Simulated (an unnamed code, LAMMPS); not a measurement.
## F in place of O at several sites of amorphous 89SiO2-11P2O5 (mol %) (96 atoms)

Aim: make F in place of O at several sites of amorphous 89SiO2-11P2O5 (mol %) (96 atoms), relax each, and compare their energies.

Method: Kohn-Sham DFT, PBE, PAW (set soft_2), plane waves, in the unnamed code.

## 1. The structure

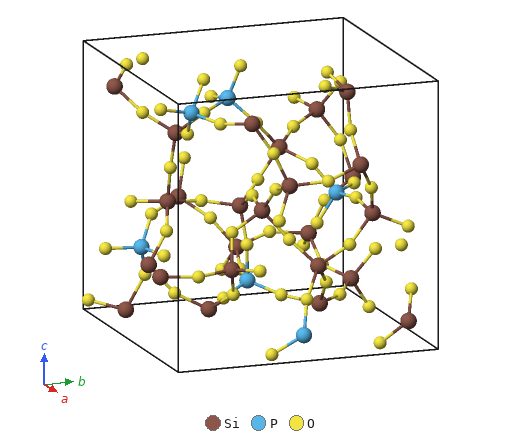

Start, viewed slightly off an axis; silicon brown, phosphorus blue, oxygen yellow. Bonds to atoms that aren't drawn are left out. Some periodic images of atoms are drawn too.

The cell holds 96 atoms: 25 Si, 6 P and 65 O. Its edges and angles: a = 11.262 Å, b = 11.262 Å, c = 11.262 Å, α = 90.0°, β = 90.0°, γ = 90.0°. 96 atoms (25 Si, 6 P, 65 O) placed at random at 2.24 g/cm³, melted at 5000 K for 10 ps at fixed volume with the Morse and Coulomb pair potential with partial charges (Pedone, Malavasi, Menziani, Cormack and Segre, J. Phys. Chem. B 110, 11780 (2006)). Quenched from 5000 K to 300 K at 50 K/ps and fixed volume, held 5 ps, then minimised at fixed cell.

Limits known from the start: The quench rate of 50 K/ps is many orders above laboratory rates, so the cell is likely richer in defects and strain than a real sample. The starting topology of bonds comes from the classical model, and needn't be the one that DFT or experiment would give. The Brillouin zone is sampled at Γ only, in a cell whose shortest periodic width is 11 Å.

## 2. Single point at the start

The forces at the start show how far the geometry lies from a minimum of this functional.

Input file input.yaml:

```yaml
crystal:
  lattice:
    - [11.2619, 0.0, 0.0]
    - [0.0, 11.2619, 0.0]
    - [0.0, 0.0, 11.2619]
  atoms:
    - { symbol: Si, position: [0.93521, 0.72544, 0.69661] }
    - { symbol: Si, position: [0.39646, 0.88512, 0.13138] }
    - { symbol: Si, position: [0.16451, 0.80655, 0.25184] }
    - { symbol: Si, position: [0.41745, 0.45016, 0.4455] }
    - { symbol: Si, position: [0.81171, 0.71922, 0.93924] }
    - { symbol: Si, position: [0.92184, 0.31294, 0.88073] }
    - { symbol: Si, position: [0.92861, 0.45447, 0.63882] }
    - { symbol: Si, position: [0.19179, 0.82892, 0.71771] }
    - { symbol: Si, position: [0.0361, 0.35228, 0.39754] }
    - { symbol: Si, position: [0.36508, 0.62094, 0.63644] }
    - { symbol: Si, position: [0.08297, 0.13296, 0.00537] }
    - { symbol: Si, position: [0.38598, 0.18324, 0.47685] }
    - { symbol: Si, position: [0.30846, 0.00738, 0.90206] }
    - { symbol: Si, position: [0.52389, 0.05974, 0.28336] }
    - { symbol: Si, position: [0.68619, 0.43669, 0.49155] }
    - { symbol: Si, position: [0.59141, 0.69304, 0.10107] }
    - { symbol: Si, position: [0.27519, 0.93659, 0.47672] }
    - { symbol: Si, position: [0.78375, 0.28461, 0.30692] }
    - { symbol: Si, position: [0.79951, 0.8207, 0.47602] }
    - { symbol: Si, position: [0.45603, 0.18868, 0.74811] }
    - { symbol: Si, position: [0.78702, 0.00891, 0.3042] }
    - { symbol: Si, position: [0.77757, 0.62036, 0.2914] }
    - { symbol: Si, position: [0.16093, 0.53042, 0.22378] }
    - { symbol: Si, position: [0.94413, 0.90646, 0.10031] }
    - { symbol: Si, position: [0.59012, 0.26692, 0.11625] }
    - { symbol: P, position: [0.42495, 0.47576, 0.16606] }
    - { symbol: P, position: [0.1649, 0.16309, 0.25593] }
    - { symbol: P, position: [0.51567, 0.78548, 0.48829] }
    - { symbol: P, position: [0.93022, 0.50895, 0.0782] }
    - { symbol: P, position: [0.33894, 0.43176, 0.8297] }
    - { symbol: P, position: [0.68704, 0.16462, 0.87892] }
    - { symbol: O, position: [0.83152, 0.72145, 0.37487] }
    - { symbol: O, position: [0.28913, 0.07714, 0.4631] }
    - { symbol: O, position: [0.54766, 0.44935, 0.51448] }
    - { symbol: O, position: [0.36747, 0.47105, 0.95313] }
    - { symbol: O, position: [0.24846, 0.89878, 0.82833] }
    - { symbol: O, position: [0.78585, 0.45338, 0.59247] }
    - { symbol: O, position: [0.80149, 0.23481, 0.85846] }
    - { symbol: O, position: [0.87016, 0.79027, 0.59004] }
    - { symbol: O, position: [0.84859, 0.95242, 0.19364] }
    - { symbol: O, position: [0.00404, 0.01766, 0.0332] }
    - { symbol: O, position: [0.59826, 0.18202, 0.77744] }
    - { symbol: O, position: [0.55736, 0.14745, 0.17804] }
    - { symbol: O, position: [0.70363, 0.32008, 0.19272] }
    - { symbol: O, position: [0.04211, 0.83253, 0.17655] }
    - { symbol: O, position: [0.80873, 0.14758, 0.29802] }
    - { symbol: O, position: [0.48606, 0.36143, 0.12457] }
    - { symbol: O, position: [0.86164, 0.54557, 0.19158] }
    - { symbol: O, position: [0.39404, 0.08394, 0.81884] }
    - { symbol: O, position: [0.64558, 0.9879, 0.30655] }
    - { symbol: O, position: [0.15243, 0.6615, 0.26759] }
    - { symbol: O, position: [0.10402, 0.19915, 0.13658] }
    - { symbol: O, position: [0.93273, 0.39166, 0.76593] }
    - { symbol: O, position: [0.01827, 0.22147, 0.91874] }
    - { symbol: O, position: [0.72199, 0.5289, 0.38409] }
    - { symbol: O, position: [0.84049, 0.72076, 0.80308] }
    - { symbol: O, position: [0.42671, 0.96856, 0.24279] }
    - { symbol: O, position: [0.35915, 0.32202, 0.46118] }
    - { symbol: O, position: [0.34057, 0.5468, 0.51614] }
    - { symbol: O, position: [0.96245, 0.59106, 0.65279] }
    - { symbol: O, position: [0.09758, 0.22626, 0.35786] }
    - { symbol: O, position: [0.4944, 0.71906, 0.37585] }
    - { symbol: O, position: [0.4934, 0.13962, 0.39493] }
    - { symbol: O, position: [0.87554, 0.82211, 0.00998] }
    - { symbol: O, position: [0.2754, 0.81893, 0.15994] }
    - { symbol: O, position: [0.37732, 0.96217, 0.01478] }
    - { symbol: O, position: [0.68883, 0.68308, 0.20402] }
    - { symbol: O, position: [0.90954, 0.34767, 0.32579] }
    - { symbol: O, position: [0.38649, 0.52502, 0.73959] }
    - { symbol: O, position: [0.89401, 0.60387, 0.98919] }
    - { symbol: O, position: [0.29078, 0.4975, 0.17497] }
    - { symbol: O, position: [0.83065, 0.94671, 0.4236] }
    - { symbol: O, position: [0.21286, 0.91174, 0.60246] }
    - { symbol: O, position: [0.20503, 0.09145, 0.95167] }
    - { symbol: O, position: [0.42385, 0.88749, 0.49388] }
    - { symbol: O, position: [0.00063, 0.38808, 0.53051] }
    - { symbol: O, position: [0.47838, 0.70553, 0.59418] }
    - { symbol: O, position: [0.21418, 0.8506, 0.38267] }
    [... 12 atom lines left out ...]
    - { symbol: O, position: [0.11871, 0.44549, 0.32969] }
    - { symbol: O, position: [0.1478, 0.03128, 0.2575] }
    - { symbol: O, position: [0.40639, 0.31533, 0.79952] }
    - { symbol: O, position: [0.44652, 0.4665, 0.3053] }
    - { symbol: O, position: [0.50749, 0.8021, 0.10541] }
    - { symbol: O, position: [0.50512, 0.57713, 0.12265] }
kpoints:
  mp_grid: { grid: [1, 1, 1] }
hamiltonian:
  xc: pbe
scf:
  occupations: { method: fermi_dirac, width: 0.025 }
output:
  forces: true
```

Command:

```
dft run input.yaml --threads 4 --pin off --max-ram 8192MiB --backend cpu --events-out ev --progress --plain --runs-dir out
```

Numbers of over 12 decimals in the logs are rounded to 6 here.

The program printed:

```text
Engine: dft, aarch64-unknown-linux-gnu
Pseudopotentials: kind: paw
Pseudopotential: Si, paw, valence charge 4, recommended cutoff 420 eV (normal), Si.paw
Pseudopotential: P, paw, valence charge 5, recommended cutoff 420 eV (normal), P.paw
Pseudopotential: O, paw, valence charge 6, recommended cutoff 420 eV (normal), O.paw
[... 5 lines on functional and potentials left out ...]
Crystal: 96 atoms, lattice volume = 1428.351 Å³
Basis set: ecut = 420 eV, 28017 PW (Γ), exchange–correlation on 160×160×160 points (8 copies of the dense FFT grid, shifted against one another)
Bands: 356, of which v1, the nominal top of the filled ones, is band 260 counted from 1 (259 counted from 0)
Symmetry: 1 space group operations
Space group: P1 (ITA 1), of the structure as read, at distance tolerance 1.1e-4 Å
k-points: 1
[... 7 lines on functional and potentials left out ...]
Initial density: superposition of atomic densities (neutral atoms: chi_scale 0, normalization atom), corrected by the library's trained network
Initial wavefunctions: pseudopotential atomic-orbital guess
Functional: x = pbe(κ = 0.804, μ = 0.219515), c = pbe(β = 0.066725)
SCF iter   1: F=—  HF=-57390.937451 eV  |F-HF|=—  |Δ(HF+E_count)|=         —  Δρ=3.75e-3  dr2=4.11e-1  ethr=1.77e-3  ⟨swp⟩=7.0  Hψ=1877  notcnv=0  defer=74
preconditioner: auto → Resta (q_TF=auto, 2.305 Å⁻¹)  ε∞=2.8  [insulator: Δε(μ)=3.298 eV  Ē_g=16.587 eV  σ=0.025 eV  W_gap=1.00  n_scr=304 (ndim 8)  ℏωp=22.4 eV  f_vac=0.254  D(μ)=0.00/eV (n_scr^D=0)  ε∞_Penn≈2.8  vacuum switching on, ρ_ref=2.0e-2 e/Å³]
SCF iter   2: F=—  HF=-57390.826335 eV  |F-HF|=—  |Δ(HF+E_count)|=   1.11e-1  Δρ=1.97e-3  dr2=6.91e-2  ethr=7.90e-5  ⟨swp⟩=3.0  Hψ=631  notcnv=0  defer=91
SCF iter   3: F=—  HF=-57390.808180 eV  |F-HF|=—  |Δ(HF+E_count)|=   1.82e-2  Δρ=8.40e-4  dr2=1.59e-2  ethr=1.33e-5  ⟨swp⟩=3.0  Hψ=484  notcnv=0  defer=36
automatic band count: iteration 3 solves 301 bands in place of 356: the levels show a gap, and the empty bands left out lie too high to hold charge; the band table lists the bands solved (type scf.n_extra_bands for more)
SCF iter   4: F=—  HF=-57390.804298 eV  |F-HF|=—  |Δ(HF+E_count)|=   3.88e-3  Δρ=3.43e-4  dr2=1.31e-3  ethr=3.07e-6  ⟨swp⟩=3.0  Hψ=487  notcnv=0  defer=36
SCF iter   5: F=—  HF=-57390.804408 eV  |F-HF|=—  |Δ(HF+E_count)|=   1.10e-4  Δρ=1.54e-4  dr2=2.36e-4  ethr=2.52e-7  ⟨swp⟩=3.0  Hψ=602  notcnv=0  defer=36
SCF iter   6: F=—  HF=-57390.804390 eV  |F-HF|=—  |Δ(HF+E_count)|=   1.72e-5  Δρ=3.56e-5  dr2=1.07e-5  ethr=4.54e-8  ⟨swp⟩=3.0  Hψ=520  notcnv=0  defer=36
SCF iter   7: F=—  HF=-57390.802443 eV  |F-HF|=—  |Δ(HF+E_count)|=   1.95e-3  Δρ=1.78e-5  dr2=3.35e-6  ethr=2.06e-9  ⟨swp⟩=3.0  Hψ=583  notcnv=0  defer=36
SCF iter   8: F=—  HF=-57390.802443 eV  |F-HF|=—  |Δ(HF+E_count)|=   1.14e-7  Δρ=4.21e-6  dr2=1.73e-7  ethr=6.44e-10  ⟨swp⟩=3.0  Hψ=478  notcnv=0  defer=36
SCF iter   9: F=-57390.802443 eV  HF=-57390.802443 eV  |F-HF|=5.89e-9  |Δ(HF+E_count)|=   1.02e-7  Δρ=1.50e-6  dr2=2.34e-8  ethr=1.92e-11  ⟨swp⟩=5.0  Hψ=1108  notcnv=0
SCF 1 converged in 9 iterations: F = -57390.802443 eV  dr2 = 2.34e-8
  greatest PAW one-centre occupation: 0.875 electrons in one spin orbital (limit 2), on the O atom at site 88 (counted from 0), in its partial waves of l = 0
SCF converged after 9 iterations
Free energy (F): -57390.802443 eV
Harris-Foulkes:  -57390.802443 eV  (|F-HF|=5.89e-9)
Internal energy: -57390.802443 eV  (E = F + TS)
E sigma→0 (E₀):  -57390.802443 eV
Fermi energy:    4.771693 eV
--- Per-component energies (eV) ---
  E_band       = -3143.831170
  E_kinetic    = 13236.348118
  E_local      = -44533.886130  (includes V_loc(G=0)·N_el)
  E_nonlocal   = 3914.443530
  E_hartree    = 17239.639657
  E_xc         = -6593.032192
  E_vxc        = -7718.645172  (∫ρ·V_xc dr)
  E_paw        = -26589.897203  (= ΣΔE_a)
  E_vpaw       = -2521.538782  (= ΣTr[D̂ρ^β])
  E_aug_tail   = 0.168497  (compensation charges beyond the density's cutoff)
  E_ewald      = -14064.586721
  E_smearing   = -0.000000  (= −TS)
  E_closure    = -0.000000  (closes the sum)
  Σ components = -57390.802443   (vs F -57390.802443, Δ=0.00e0)
--- Forces (eV/Å), atoms counted from 1 ---
  atom   1  Si     0.56372782    -0.87153411    -0.00474123
  atom   2  Si    -0.76921330     0.84841686     0.70039720
  atom   3  Si     0.61570462     1.07666055    -0.66390653
  atom   4  Si     1.35307741    -0.16717334     0.74916014
  atom   5  Si     0.41104779    -0.78970601     2.10796198
  atom   6  Si    -1.34734582     0.10692167     1.17664446
  atom   7  Si    -1.83490505    -0.14225333    -1.97036475
  atom   8  Si     1.79401359    -0.06723870    -1.15386518
  atom   9  Si    -0.97295198    -1.19571920    -1.90772018
  atom  10  Si     0.77878645     0.10206595    -0.09666761
  atom  11  Si     0.74101657    -0.77799845     3.35054758
  atom  12  Si     0.08748763    -0.84221460    -0.50012927
  atom  13  Si    -0.86066774     0.23650563    -0.41411473
  atom  14  Si     0.94211018     0.22950954     0.11931528
[...]
atom  95  O      0.30430199     0.24252399    -0.54745843
  atom  96  O     -0.72961884    -0.41809702    -0.40861435
  max |Σ_I F_I| component: 2.00e-5 eV/Å
```

It took 12 s on 4 threads of Arm Neoverse V2, shared host; peak memory 1.7 GiB.

The r.m.s. force at the start is 1.0 eV/Å.

## 3. Relaxation

The atoms are relaxed in the fixed cell, aiming at the force tolerance of the input.

Input file input.yaml:

```yaml
crystal:
  lattice:
    - [11.2619, 0.0, 0.0]
    - [0.0, 11.2619, 0.0]
    - [0.0, 0.0, 11.2619]
  atoms:
    [... the 96 atom lines of step 2 ...]
kpoints:
  mp_grid: { grid: [1, 1, 1] }
hamiltonian:
  xc: pbe
scf:
  occupations: { method: fermi_dirac, width: 0.025 }
output:
  forces: true
relax:
  f_tol: 0.05
  max_steps: 150
```

The program printed:

```text
[...]
Crystal: 96 atoms, lattice volume = 1428.351 Å³
Basis set: ecut = 420 eV, 28017 PW (Γ), exchange–correlation on 160×160×160 points (8 copies of the dense FFT grid, shifted against one another)
Bands: 356, of which v1, the nominal top of the filled ones, is band 260 counted from 1 (259 counted from 0)
Symmetry: 1 space group operations
[...]
k-points: 1
[...]
SCF iter   1: F=—  HF=-57390.937454 eV  |F-HF|=—  |Δ(HF+E_count)|=         —  Δρ=3.75e-3  dr2=4.11e-1  ethr=1.77e-3  ⟨swp⟩=7.0  Hψ=1877  notcnv=0  defer=74
[...]
SCF iter   6: F=-57390.802439 eV  HF=-57390.802436 eV  |F-HF|=3.32e-6  |Δ(HF+E_count)|=   4.13e-6  Δρ=3.74e-5  dr2=1.16e-5  ethr=1.20e-8  ⟨swp⟩=4.0  Hψ=1312  notcnv=0
SCF 1 converged in 6 iterations: F = -57390.802439 eV  dr2 = 1.16e-5
[...]
relax step   1: F+E_penalty+E_count = -57390.80243929 eV  Δ(F+E_penalty+E_count) = +0.000e0 eV  max|allowed force component| = 3.438e0 eV/Å  Δτ_max = 0.0000 Å  (6 SCF iters, dr2 threshold 6.25e-5 eV, accepted)
[...]
relax step   2: F+E_penalty+E_count = -57392.63081154 eV  Δ(F+E_penalty+E_count) = -1.828e0 eV  max|allowed force component| = 2.782e0 eV/Å  Δτ_max = 0.0912 Å  (6 SCF iters, dr2 threshold 1.00e-4 eV, accepted)
[...]
relax step   3: F+E_penalty+E_count = -57395.30964399 eV  Δ(F+E_penalty+E_count) = -2.679e0 eV  max|allowed force component| = 1.146e0 eV/Å  Δτ_max = 0.1762 Å  (7 SCF iters, dr2 threshold 1.00e-4 eV, accepted)
relax step   4: F+E_penalty+E_count = -57395.57254513 eV  Δ(F+E_penalty+E_count) = -2.629e-1 eV  max|allowed force component| = 4.416e-1 eV/Å  Δτ_max = 0.1312 Å  (6 SCF iters, dr2 threshold 1.00e-4 eV, accepted)
relax step   5: F+E_penalty+E_count = -57395.80569836 eV  Δ(F+E_penalty+E_count) = -2.332e-1 eV  max|allowed force component| = 4.972e-1 eV/Å  Δτ_max = 0.2000 Å  (7 SCF iters, dr2 threshold 2.90e-5 eV, accepted)
relax step   6: F+E_penalty+E_count = -57396.02843486 eV  Δ(F+E_penalty+E_count) = -2.227e-1 eV  max|allowed force component| = 3.247e-1 eV/Å  Δτ_max = 0.1951 Å  (6 SCF iters, dr2 threshold 3.67e-5 eV, accepted)
relax step   7: F+E_penalty+E_count = -57396.20481160 eV  Δ(F+E_penalty+E_count) = -1.764e-1 eV  max|allowed force component| = 3.205e-1 eV/Å  Δτ_max = 0.2000 Å  (6 SCF iters, dr2 threshold 4.50e-5 eV, accepted)
relax step   8: F+E_penalty+E_count = -57396.33389580 eV  Δ(F+E_penalty+E_count) = -1.291e-1 eV  max|allowed force component| = 2.923e-1 eV/Å  Δτ_max = 0.2000 Å  (7 SCF iters, dr2 threshold 4.38e-5 eV, accepted)
relax step   9: F+E_penalty+E_count = -57396.38876832 eV  Δ(F+E_penalty+E_count) = -5.487e-2 eV  max|allowed force component| = 3.859e-1 eV/Å  Δτ_max = 0.2000 Å  (6 SCF iters, dr2 threshold 7.11e-5 eV, accepted)
relax step  10: F+E_penalty+E_count = -57396.41130791 eV  Δ(F+E_penalty+E_count) = -2.254e-2 eV  max|allowed force component| = 1.285e-1 eV/Å  Δτ_max = 0.0734 Å  (5 SCF iters, dr2 threshold 1.00e-4 eV, accepted)
relax step  11: F+E_penalty+E_count = -57396.41587949 eV  Δ(F+E_penalty+E_count) = -4.572e-3 eV  max|allowed force component| = 2.832e-1 eV/Å  Δτ_max = 0.2000 Å  (10 SCF iters, accepted)
relax step  12: F+E_penalty+E_count = -57396.44937248 eV  Δ(F+E_penalty+E_count) = -3.349e-2 eV  max|allowed force component| = 2.772e-1 eV/Å  Δτ_max = 0.2000 Å  (7 SCF iters, dr2 threshold 8.88e-6 eV, accepted)
relax step  13: F+E_penalty+E_count = -57396.40216590 eV  Δ(F+E_penalty+E_count) = +4.721e-2 eV  max|allowed force component| = 6.364e-1 eV/Å  Δτ_max = 0.1764 Å  (6 SCF iters, dr2 threshold 7.36e-5 eV, rejected (line search))
relax step  14: F+E_penalty+E_count = -57396.45913827 eV  Δ(F+E_penalty+E_count) = -9.766e-3 eV  max|allowed force component| = 6.196e-2 eV/Å  Δτ_max = 0.0563 Å  (9 SCF iters, accepted)
relax step  15: F+E_penalty+E_count = -57396.46377989 eV  Δ(F+E_penalty+E_count) = -4.642e-3 eV  max|allowed force component| = 6.484e-2 eV/Å  Δτ_max = 0.1000 Å  (9 SCF iters, accepted)
relax step  16: F+E_penalty+E_count = -57396.46609712 eV  Δ(F+E_penalty+E_count) = -2.317e-3 eV  max|allowed force component| = 1.884e-1 eV/Å  Δτ_max = 0.0844 Å  (9 SCF iters, accepted)
relax step  17: F+E_penalty+E_count = -57396.46449806 eV  Δ(F+E_penalty+E_count) = +1.599e-3 eV  max|allowed force component| = 7.444e-2 eV/Å  Δτ_max = 0.0755 Å  (6 SCF iters, dr2 threshold 3.55e-5 eV, rejected (line search))
relax step  18: F+E_penalty+E_count = -57396.46927520 eV  Δ(F+E_penalty+E_count) = -3.178e-3 eV  max|allowed force component| = 4.131e-2 eV/Å  Δτ_max = 0.0378 Å  (9 SCF iters, accepted)
relax step  19: F+E_penalty+E_count = -57396.47065650 eV  Δ(F+E_penalty+E_count) = -1.381e-3 eV  max|allowed force component| = 3.635e-2 eV/Å  Δτ_max = 0.0549 Å  (8 SCF iters, accepted)
relax step  20: F+E_penalty+E_count = -57396.47130415 eV  Δ(F+E_penalty+E_count) = -6.477e-4 eV  max|allowed force component| = 1.235e-1 eV/Å  Δτ_max = 0.0948 Å  (9 SCF iters, accepted)
relax step  21: F+E_penalty+E_count = -57396.47195529 eV  Δ(F+E_penalty+E_count) = -6.511e-4 eV  max|allowed force component| = 7.285e-2 eV/Å  Δτ_max = 0.0140 Å  (4 SCF iters, dr2 threshold 1.18e-5 eV, accepted)
[...]
relax step  22: F+E_penalty+E_count = -57396.47322760 eV  Δ(F+E_penalty+E_count) = -1.272e-3 eV  max|allowed force component| = 2.024e-2 eV/Å  Δτ_max = 0.0515 Å  (8 SCF iters, accepted)
SCF converged after 8 iterations
Free energy (F): -57396.473228 eV
[...]
Internal energy: -57396.473228 eV  (E = F + TS)
E sigma→0 (E₀):  -57396.473228 eV
Fermi energy:    4.593813 eV
[...]
--- Forces (eV/Å), atoms counted from 1 ---
  atom   1  Si     0.00408769    -0.00502952     0.00421377
  atom   2  Si    -0.00303219    -0.00455231     0.00044369
  atom   3  Si     0.00599274    -0.00134367    -0.00038954
  atom   4  Si    -0.00321688     0.00897342     0.00007833
  atom   5  Si     0.00016738    -0.00912535     0.00128796
  atom   6  Si     0.01373742     0.00617884    -0.00572192
  atom   7  Si     0.00848857    -0.00163379     0.01053572
  atom   8  Si     0.00687475    -0.01066424     0.00051837
  atom   9  Si     0.00242235     0.00372525     0.00231852
  atom  10  Si    -0.00782813    -0.01625031     0.01586433
  atom  11  Si    -0.00264091     0.00827239    -0.01355531
  atom  12  Si    -0.00302448     0.00771402     0.00176631
  atom  13  Si     0.00436064    -0.00137598    -0.00048751
  atom  14  Si    -0.01442435    -0.00238267    -0.00766318
[...]
atom  95  O     -0.00398098     0.00138123     0.00243366
  atom  96  O      0.00338396     0.00520794    -0.00341171
  max |Σ_I F_I| component: 6.28e-5 eV/Å
--- Relaxed structure (22 steps of the walk, 20 accepted, 0 SCFs on fresh bases) ---
  F+E_penalty+E_count = -57396.47322760 eV   max|allowed force component| = 2.024e-2 eV/Å
  atoms:
    - { symbol: Si, position: [0.929807, 0.718504, 0.695941] }
    - { symbol: Si, position: [0.401365, 0.878859, 0.105573] }
    - { symbol: Si, position: [0.177820, 0.802126, 0.231694] }
    - { symbol: Si, position: [0.424355, 0.437073, 0.473066] }
[...]
- { symbol: O, position: [0.502180, 0.568984, 0.127347] }
```

Elapsed: 3.7 min, on 4 threads; peak memory 1.7 GiB.

The relaxation converged after 22 steps, 5.67 eV below its start, with a largest force component of 0.020 eV/Å.

[end of part 1 of 4]

[Logs are printed without paths, hosts, clocks, repeated set-up lines and the standing remarks that a program may print on its own settings, such as how far it seeks lower states.]

[Hosts, paths, dates, database ids (printed as entryN), source tags and the programs' standing remarks are cut or masked in the printed files.]
